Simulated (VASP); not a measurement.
# Quasi-harmonic expansion of Cu (Copper)

Wanted: volume, bulk modulus and heat capacity of Cu (Copper) against temperature. The start is a cell from a database of measured crystal structures.

Calculated with VASP 6.6.1; PBEsol; plane waves and PAW (Cu).

### 1. Set-up

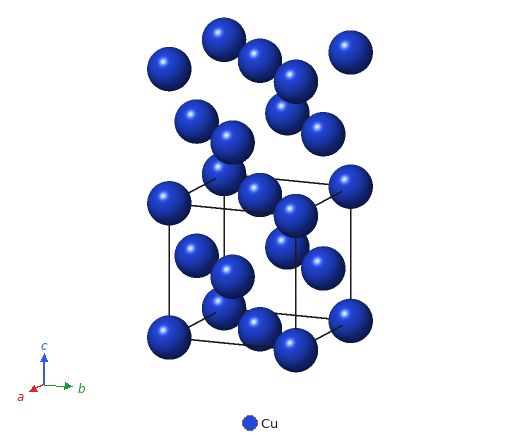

The starting structure, seen slightly off an axis (copper blue). 1×1×2 cells are drawn. This picture shows the conventional cell, with its axes. Some periodic images of atoms are drawn too.

### 2. Relaxation

The series of volumes is laid round the static minimum, so the cell is relaxed first.

The input, INCAR:

```
SYSTEM = Cu
PREC = Accurate
ENCUT = 400
EDIFF = 1E-07
NELM = 100
ISMEAR = 0
SIGMA = 0.05
LREAL = .FALSE.
ALGO = Normal
GGA = PS
NBANDS = 11
LASPH = .TRUE.
LORBIT = 11
LWAVE = .FALSE.
LCHARG = .FALSE.
KPAR = 16
IBRION = 2
NSW = 50
ISIF = 3
EDIFFG = -0.003
```

The input, POSCAR:

```
Cu
1.0
    0.0000000000      1.8075000000      1.8075000000
    1.8075000000      0.0000000000      1.8075000000
    1.8075000000      1.8075000000      0.0000000000
Cu
1
Direct
    0.0000000000      0.0000000000      0.0000000000
```

The input, KPOINTS:

```
Automatic mesh
0
Gamma
16 16 16
0 0 0
```

Potentials, in the order of the species: Cu (PBE family, release 64).

Started as:

```bash
$ mpirun -np 16 vasp_std
```

The program printed:

```text
[banner, memory and clock lines left out]
running   16 mpi-ranks, on    1 nodes
 distrk:  each k-point on    1 cores,   16 groups
 distr:  one band on    1 cores,    1 groups

 POSCAR found type information on POSCAR Cu
 POSCAR found :  1 types and       1 ions
|                                                                             |
|           W    W    AA    RRRRR   N    N  II  N    N   GGGG   !!!           |
|           W    W   A  A   R    R  NN   N  II  NN   N  G    G  !!!           |
|           W    W  A    A  R    R  N N  N  II  N N  N  G       !!!           |
|           W WW W  AAAAAA  RRRRR   N  N N  II  N  N N  G  GGG   !            |
|           WW  WW  A    A  R   R   N   NN  II  N   NN  G    G                |
|           W    W  A    A  R    R  N    N  II  N    N   GGGG   !!!           |
|                                                                             |
|     For optimal performance we recommend to set                             |
|       NCORE = 2 up to number-of-cores-per-socket                            |
|     NCORE specifies how many cores store one orbital (NPAR=cpu/NCORE).      |
|     This setting can greatly improve the performance of VASP for DFT.       |
|     The default, NCORE=1 might be grossly inefficient on modern             |
|     multi-core architectures or massively parallel machines. Do your        |
|     Unfortunately you need to use the default for GW and RPA                |
|     calculations (for HF NCORE is supported but not extensively tested      |
|     yet).                                                                   |
|                                                                             |

|                                                                             |
|               ----> ADVICE to this user running VASP <----                  |
|                                                                             |
|     You enforced a specific xc type in the INCAR file but a different       |
|     [... a line on the potential file left out ...]
|     I HOPE YOU KNOW WHAT YOU ARE DOING!                                     |
|                                                                             |

 LDA part: xc-table for (Slater+PW92), standard interpolation
 POSCAR, INCAR and KPOINTS ok, starting setup
 FFT: planning ... GRIDC
 FFT: planning ... GRID_SOFT
 FFT: planning ... GRID
 WAVECAR not read
 entering main loop
       N       E                     dE             d eps       ncg     rms          rms(c)
DAV:   1     0.348455998658E+02    0.34846E+02   -0.47222E+03  3493   0.138E+03
DAV:   2    -0.453874376068E+01   -0.39384E+02   -0.36501E+02  3259   0.183E+02
DAV:   3    -0.537488979476E+01   -0.83615E+00   -0.83351E+00  3651   0.335E+01
DAV:   4    -0.537980066711E+01   -0.49109E-02   -0.49103E-02  3578   0.220E+00
DAV:   5    -0.537984998174E+01   -0.49315E-04   -0.49313E-04  3634   0.225E-01    0.837E+00
DAV:   6    -0.477192247502E+01    0.60793E+00   -0.18520E+01  3681   0.857E+01    0.442E+00
DAV:   7    -0.431442363730E+01    0.45750E+00   -0.28940E+00  3676   0.337E+01    0.537E-01
DAV:   8    -0.430351706264E+01    0.10907E-01   -0.70195E-03  3730   0.155E+00    0.351E-01
DAV:   9    -0.430129721019E+01    0.22199E-02   -0.13190E-02  3719   0.206E+00    0.257E-02
DAV:  10    -0.430130185812E+01   -0.46479E-05   -0.44217E-05  4650   0.115E-01    0.658E-03
DAV:  11    -0.430130297139E+01   -0.11133E-05   -0.72800E-07  3738   0.170E-02    0.430E-04
DAV:  12    -0.430130294942E+01    0.21971E-07   -0.11640E-08  1968   0.190E-03
   1 F= -.43013029E+01 E0= -.43010776E+01  d E =-.430130E+01
 curvature:   0.00 expect dE= 0.000E+00 dE for cont linesearch  0.000E+00
 trial: gam= 0.00000 g(F)=  0.586E-62 g(S)=  0.333E-01 ort = 0.000E+00 (trialstep = 0.100E+01)
 search vector abs. value=  0.333E-01
 bond charge predicted
       N       E                     dE             d eps       ncg     rms          rms(c)
DAV:   1    -0.552116316399E+01   -0.12199E+01   -0.19326E+01  3739   0.916E+01    0.936E+00
DAV:   2    -0.476432939814E+01    0.75683E+00   -0.17834E+01  3637   0.850E+01    0.384E+00
DAV:   3    -0.433436339887E+01    0.42997E+00   -0.25851E+00  3658   0.324E+01    0.112E+00
DAV:   4    -0.430935122761E+01    0.25012E-01   -0.22200E-02  3522   0.239E+00    0.226E-01
DAV:   5    -0.430760113978E+01    0.17501E-02   -0.11636E-02  3694   0.221E+00    0.518E-02
DAV:   6    -0.430756828702E+01    0.32853E-04   -0.90053E-05  4628   0.165E-01    0.160E-02
DAV:   7    -0.430756274608E+01    0.55409E-05   -0.16695E-05  3928   0.736E-02    0.932E-04
DAV:   8    -0.430756290400E+01   -0.15792E-06   -0.10608E-07  2352   0.455E-03    0.300E-04
DAV:   9    -0.430756299999E+01   -0.95988E-07   -0.13581E-08  1760   0.155E-03
   2 F= -.43075630E+01 E0= -.43073821E+01  d E =-.626005E-02
 trial-energy change:   -0.006260  1 .order   -0.005135   -0.033346    0.023077
 step:   0.6192(harm=  0.5910)  dis= 0.00000  next Energy=    -4.311894 (dE=-0.106E-01)
 bond charge predicted
       N       E                     dE             d eps       ncg     rms          rms(c)
DAV:   1    -0.447917009688E+01   -0.17161E+00   -0.29167E+00  3724   0.394E+01    0.332E+00
DAV:   2    -0.436037444676E+01    0.11880E+00   -0.20646E+00  3634   0.281E+01    0.120E+00
DAV:   3    -0.431679398111E+01    0.43580E-01   -0.31202E-01  3636   0.113E+01    0.492E-01
DAV:   4    -0.431199694266E+01    0.47970E-02   -0.81001E-03  4046   0.109E+00    0.433E-02
DAV:   5    -0.431198523309E+01    0.11710E-04   -0.16693E-04  3962   0.244E-01    0.150E-02
DAV:   6    -0.431198379603E+01    0.14371E-05   -0.75981E-06  4793   0.421E-02    0.335E-04
DAV:   7    -0.431198384179E+01   -0.45769E-07   -0.28887E-08  2129   0.207E-03
   3 F= -.43119838E+01 E0= -.43117905E+01  d E =-.106809E-01
 curvature:  -0.29 expect dE=-0.532E-08 dE for cont linesearch -0.532E-08
 trial: gam= 0.00000 g(F)=  0.469E-63 g(S)=  0.181E-07 ort =-0.246E-04 (trialstep = 0.924E+00)
 search vector abs. value=  0.182E-07
 reached required accuracy - stopping structural energy minimisation
```

The job ended after 3.4 s (16 MPI ranks of AMD EPYC 9R45, shared host; peak memory 1.7 GiB).

The logs omit lines about the potential files and the build; timing stands in the text.

OUTCAR, selected parts (step 2):

```text
ion  position               nearest neighbor table
   1  0.000  0.000  0.000-

  LATTYP: Found a face centered cubic cell.
 ALAT       =     3.6150000000

 Subroutine GETGRP returns: Found 48 space group operations
 (whereof 48 operations were pure point group operations)

The static configuration has the point symmetry O_h .

 Found    145 irreducible k-points:

   k-points           NKPTS =    145   k-points in BZ     NKDIM =    145   number of bands    NBANDS=     11

   dimension x,y,z NGX =    18 NGY =   18 NGZ =   18
   dimension x,y,z NGXF=    36 NGYF=   36 NGZF=   36

   ENCUT  =  400.0 eV  29.40 Ry    5.42 a.u.   4.17  4.17  4.17*2*pi/ulx,y,z

   NELECT =      11.0000    total number of electrons

 k-points in reciprocal lattice and weights: Automatic mesh
   0.00000000  0.00000000  0.00000000       0.000
   0.06250000  0.00000000  0.00000000       0.002
   0.12500000  0.00000000  0.00000000       0.002
   0.18750000  0.00000000  0.00000000       0.002
   0.25000000  0.00000000  0.00000000       0.002
   0.31250000  0.00000000  0.00000000       0.002
   0.37500000  0.00000000  0.00000000       0.002
   0.43750000  0.00000000  0.00000000       0.002
   0.50000000  0.00000000  0.00000000       0.001
[...]
-0.31250000  0.50000000  0.18750000       0.003
  -0.25000000  0.50000000  0.25000000       0.001

 average (electrostatic) potential at core
       1 -63.1262

 E-fermi :   7.9076

 k-point     1 :       0.0000    0.0000    0.0000
  band No.  band energies     occupation
    ...
      2       4.7907      2.00000
      3       4.7907      2.00000
      4       4.7907      2.00000
      5       5.6803      2.00000
      6       5.6803      2.00000
      7      30.8771      0.00000
      8      33.8275      0.00000
      9      33.8275      0.00000
     10      33.8275      0.00000
     11      36.3473      0.00000

 k-point     2 :       0.0625    0.0000    0.0000
  band No.  band energies     occupation
    ...
      2       4.7573      2.00000
      3       4.8188      2.00000
      4       4.8188      2.00000
      5       5.6682      2.00000
      6       5.6682      2.00000
      7      30.0750      0.00000
      8      32.2168      0.00000
      9      33.3775      0.00000
     10      33.3775      0.00000
     11      36.9970      0.00000

 k-point     3 :       0.1250    0.0000    0.0000
  band No.  band energies     occupation
    ...
      2       4.6703      2.00000
      3       4.8898      2.00000
      4       4.8898      2.00000
      5       5.6474      2.00000
      6       5.6474      2.00000
      7      27.1988      0.00000
      8      31.6010      0.00000
      9      32.6110      0.00000
     10      32.6110      0.00000
     11      38.2022      0.00000

  Total        0.0003535      0.0003535      0.0003535      0.0000000     -0.0000000      0.0000000
  in kB        0.0500763      0.0500763      0.0500763      0.0000000     -0.0000000      0.0000000
  external PRESSURE =       0.0500763 kB  Pullay stress =       0.0000000 kB

  energy-cutoff  :      400.00
  volume of cell :       11.31
      direct lattice vectors                 reciprocal lattice vectors
    -0.000000000  1.781581987  1.781581987    -0.280649447  0.280649447  0.280649447
     1.781581987  0.000000000  1.781581987     0.280649447 -0.280649447  0.280649447
     1.781581987  1.781581987 -0.000000000     0.280649447  0.280649447 -0.280649447

 POSITION                                       TOTAL-FORCE (eV/Angst)
 -----------------------------------------------------------------------------------
      0.00000      0.00000      0.00000         0.000000     -0.000000      0.000000
 -----------------------------------------------------------------------------------
    total drift:                                0.000000     -0.000000      0.000000

  FREE ENERGIE OF THE ION-ELECTRON SYSTEM (eV)
  ---------------------------------------------------
  free  energy   TOTEN  =        -4.3119838418 eV

  energy  without entropy=       -4.3115972375  energy(sigma->0) =       -4.31179054

 reached required accuracy - stopping structural energy minimisation

 total charge
# of ion       s       p       d       tot
------------------------------------------
    1        0.466   0.417   9.172  10.055

[... 3 further parts left out ...]
```

CONTCAR:

```
Cu
   1.00000000000000
    -0.0000000000000000    1.7815819873218990    1.7815819873218990
     1.7815819873218990    0.0000000000000000    1.7815819873218990
     1.7815819873218990    1.7815819873218990   -0.0000000000000000
  Cu
     1
Direct
     0.0000000000000000    0.0000000000000000    0.0000000000000000
```

This run has no spin polarisation. Its electron count is odd, so without a moment it is a metal by construction. The PAW data sets were made with PBE, which is usual practice but a small mismatch for other functionals. The run keeps the 48 symmetry operations of its start, so it cannot find a distortion of lower symmetry.

Relaxation path:

```tsv
step	energy less that of the first step (eV)	largest force (eV/Å)	pressure (GPa)	volume (Å³)
1	0.0000	0.0000	-6.51	11.81
2	-0.0063	0.0000	4.83	11.01
3	-0.0107	0.0000	0.01	11.31
```

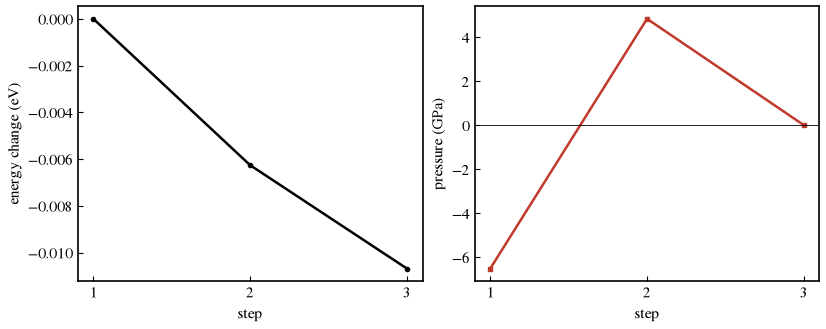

Energy and pressure along the relaxation.

```tsv
conventional cell, symmetrised	before	after	change
a (Å)	3.615	3.563	-1.4 %
b (Å)	3.615	3.563	-1.4 %
c (Å)	3.615	3.563	-1.4 %
volume (Å³/atom)	11.81	11.31	-4.2 %
```

The relaxed structure:

```xyz
1
Lattice="0.0000 1.7816 1.7816 1.7816 0.0000 1.7816 1.7816 1.7816 0.0000" Properties=species:S:1:pos:R:3 pbc="T T T"
Cu    0.0000    0.0000    0.0000
```

This step gave:

```yaml
electronic_steps: 28
electrons: 11
bands: 11
irreducible_k_points: 145
symmetry_operations: 48
free_energy_toten: -4.312 eV
energy_at_zero_smearing: -4.312 eV
fermi_energy: 7.908 eV
pressure: 0.005008 GPa
metallic: yes
```

### 3. Second relaxation

A second run rebuilds the plane-wave basis for the relaxed cell; where the first run showed a metal, it also takes Methfessel-Paxton smearing.

INCAR: that of step 2 with these lines changed.

```diff
@@ -5,4 +5,4 @@
 NELM = 100
-ISMEAR = 0
-SIGMA = 0.05
+ISMEAR = 1
+SIGMA = 0.15
 LREAL = .FALSE.
```

The input, POSCAR:

```
Cu
1.0
    0.0000000000      1.7815819873      1.7815819873
    1.7815819873      0.0000000000      1.7815819873
    1.7815819873      1.7815819873      0.0000000000
Cu
1
Direct
    0.0000000000      0.0000000000      0.0000000000
```

KPOINTS is that of step 2.

Started as:

```bash
$ mpirun -np 16 vasp_std
```

The program printed:

```text
[banner, memory and clock lines left out]
running   16 mpi-ranks, on    1 nodes
 distrk:  each k-point on    1 cores,   16 groups
 distr:  one band on    1 cores,    1 groups

 POSCAR found type information on POSCAR Cu
 POSCAR found :  1 types and       1 ions
 [... a notice as in an earlier step ...]

 [... a notice as in an earlier step ...]

 LDA part: xc-table for (Slater+PW92), standard interpolation
 POSCAR, INCAR and KPOINTS ok, starting setup
 FFT: planning ... GRIDC
 FFT: planning ... GRID_SOFT
 FFT: planning ... GRID
 WAVECAR not read
 entering main loop
       N       E                     dE             d eps       ncg     rms          rms(c)
DAV:   1     0.362866157240E+02    0.36287E+02   -0.47393E+03  3419   0.142E+03
DAV:   2    -0.450512499492E+01   -0.40792E+02   -0.37538E+02  3250   0.188E+02
DAV:   3    -0.539940587196E+01   -0.89428E+00   -0.88957E+00  3699   0.346E+01
DAV:   4    -0.540445448209E+01   -0.50486E-02   -0.50480E-02  3534   0.226E+00
DAV:   5    -0.540450333108E+01   -0.48849E-04   -0.48849E-04  3670   0.224E-01    0.841E+00
DAV:   6    -0.473725232887E+01    0.66725E+00   -0.17685E+01  3696   0.848E+01    0.413E+00
DAV:   7    -0.432344270664E+01    0.41381E+00   -0.26609E+00  3673   0.326E+01    0.587E-01
DAV:   8    -0.431067085559E+01    0.12772E-01   -0.54724E-03  3638   0.119E+00    0.323E-01
DAV:   9    -0.430877732379E+01    0.18935E-02   -0.10691E-02  3745   0.187E+00    0.249E-02
DAV:  10    -0.430878330824E+01   -0.59845E-05   -0.40286E-05  4565   0.111E-01    0.618E-03
DAV:  11    -0.430878421754E+01   -0.90930E-06   -0.70128E-07  3850   0.166E-02    0.322E-04
DAV:  12    -0.430878421863E+01   -0.10903E-08   -0.85179E-09  2006   0.154E-03
   1 F= -.43087842E+01 E0= -.43087981E+01  d E =-.430878E+01
 curvature:   0.00 expect dE= 0.000E+00 dE for cont linesearch  0.000E+00
 trial: gam= 0.00000 g(F)=  0.880E-64 g(S)=  0.364E-05 ort = 0.000E+00 (trialstep = 0.100E+01)
 search vector abs. value=  0.364E-05
 bond charge predicted
       N       E                     dE             d eps       ncg     rms          rms(c)
DAV:   1    -0.430890863733E+01   -0.12442E-03   -0.21027E-03  3757   0.103E+00    0.919E-02
DAV:   2    -0.430882429630E+01    0.84341E-04   -0.16734E-03  3661   0.798E-01    0.359E-02
DAV:   3    -0.430878726320E+01    0.37033E-04   -0.25578E-04  3667   0.322E-01    0.129E-02
DAV:   4    -0.430878399400E+01    0.32692E-05   -0.41425E-06  3901   0.212E-02    0.495E-04
DAV:   5    -0.430878404037E+01   -0.46370E-07   -0.23931E-08  2158   0.154E-03
   2 F= -.43087840E+01 E0= -.43087978E+01  d E =0.178267E-06
 trial-energy change:    0.000000  1 .order   -0.000001   -0.000004    0.000002
 step:   0.3981(harm=  0.6312)  dis= 0.00000  next Energy=    -4.308785 (dE=-0.665E-06)
 reached required accuracy - stopping structural energy minimisation
```

Elapsed: 2 s, on 16 MPI ranks; peak memory 1.5 GiB.

From OUTCAR (step 3):

```text
  LATTYP: Found a face centered cubic cell.
 ALAT       =     3.5631639746

The static configuration has the point symmetry O_h .

 Found    145 irreducible k-points:

   dimension x,y,z NGX =    16 NGY =   16 NGZ =   16
   dimension x,y,z NGXF=    32 NGYF=   32 NGZF=   32

   ENCUT  =  400.0 eV  29.40 Ry    5.42 a.u.   4.11  4.11  4.11*2*pi/ulx,y,z

   NELECT =      11.0000    total number of electrons

 E-fermi :   7.8956

 k-point     1 :       0.0000    0.0000    0.0000
  band No.  band energies     occupation
    ...
      2       4.7847      2.00000
      3       4.7847      2.00000
      4       4.7847      2.00000
      5       5.6734      2.00000
      6       5.6734      2.00000
      7      30.8618      0.00000
      8      33.8062      0.00000
      9      33.8062      0.00000
     10      33.8062      0.00000
     11      36.3254      0.00000

 k-point     2 :       0.0625    0.0000    0.0000
  band No.  band energies     occupation
    ...
      2       4.7519      2.00000
      3       4.8134      2.00000
      4       4.8134      2.00000
      5       5.6619      2.00000
      6       5.6619      2.00000
      7      30.0585      0.00000
      8      32.1975      0.00000
      9      33.3562      0.00000
     10      33.3562      0.00000
     11      36.9750      0.00000

  Total       -0.0029280     -0.0029280     -0.0029280      0.0000000      0.0000000      0.0000000
  in kB       -0.4145015     -0.4145015     -0.4145015      0.0000000      0.0000000      0.0000000
  external PRESSURE =      -0.4145015 kB  Pullay stress =       0.0000000 kB

  energy-cutoff  :      400.00
  volume of cell :       11.32
      direct lattice vectors                 reciprocal lattice vectors
    -0.000000000  1.782012731  1.782012731    -0.280581609  0.280581609  0.280581609
     1.782012731  0.000000000  1.782012731     0.280581609 -0.280581609  0.280581609
     1.782012731  1.782012731 -0.000000000     0.280581609  0.280581609 -0.280581609

 POSITION                                       TOTAL-FORCE (eV/Angst)
 -----------------------------------------------------------------------------------
     -0.00000      1.78201      1.78201         0.000000     -0.000000      0.000000
 -----------------------------------------------------------------------------------
    total drift:                               -0.000000     -0.000000      0.000000

  FREE ENERGIE OF THE ION-ELECTRON SYSTEM (eV)
  ---------------------------------------------------
  free  energy   TOTEN  =        -4.3087840404 eV

  energy  without entropy=       -4.3088252405  energy(sigma->0) =       -4.30879777

 total charge
# of ion       s       p       d       tot
------------------------------------------
    1        0.466   0.417   9.171  10.054

[... 5 parts as in an earlier step ...]

[... 5 further parts left out ...]
```

Little changed from the start: no atom moved by 0.005 Å and no cell edge by 0.1 %.

Numbers from this step:

```yaml
electronic_steps: 17
free_energy_toten: -4.309 eV
fermi_energy: 7.896 eV
pressure: -0.04145 GPa
```

(Continued in part 2 of 6.)

[Lines on the potential files, build, host, timing and source positions are cut from VASP's logs without a mark.]

[Logs are printed without paths, hosts, clocks, repeated set-up lines and the standing remarks that a program may print on its own settings, such as how far it seeks lower states.]

[Hosts, paths, dates, database ids (printed as entryN), source tags and the programs' standing remarks are cut or masked in the printed files.]

[In band tables of VASP the shares of atoms and orbitals are scaled to a sum of 1 inside the atoms' spheres.]
